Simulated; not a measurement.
# Which transitions make the dielectric constant of KBr?

KBr in the cubic space group Fm3̄m; a = 6.600 Å. The program computed the response with PBEsol and spin–orbit coupling, for independent particles, on a mesh of 10 × 10 × 10 k-points with the bands interpolated in between, with Gaussian lines of 0.17 eV full width.

By the Kramers–Kronig relation, ε₂ at all energies fixes ε₁ at zero, which with the ions held still is ε∞.

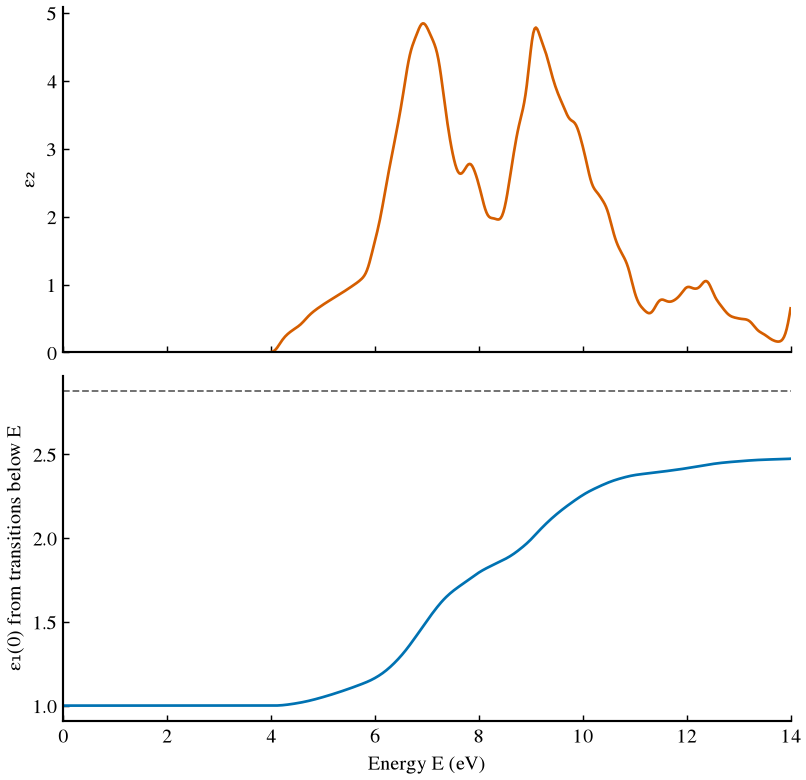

The lower curve adds up the transitions by ε₁(0) = 1 + (2/π) ∫ ε₂(E)/E dE, from zero to the energy on the axis. The dashed line marks where the run's own curve of ε₁ starts, 2.87. Half of what exceeds 1 is reached at 8.8 eV; transitions above 12 eV add 0.46. The integral ends at 2.47; the missing 0.40 belongs to transitions beyond the plot. Weighted with E instead of 1/E, the same integral counts electrons: up to 14 eV it comes to 5.3 electrons for each KBr.

Local fields, left out here, as a rule lower ε∞. No excitons are included, and in a crystal with so wide a gap they dominate the measured onset. Since PBEsol tends to underestimate gaps, a measured ε∞ is probably lower.

Run time: 35 s on 4 threads of Arm Neoverse V2, shared host (SCF, optical response and bands, PBEsol, spin-orbit, KBr, 2 atoms, k-mesh 6×6×6, cutoff 420 eV, dense mesh 10×10×10).
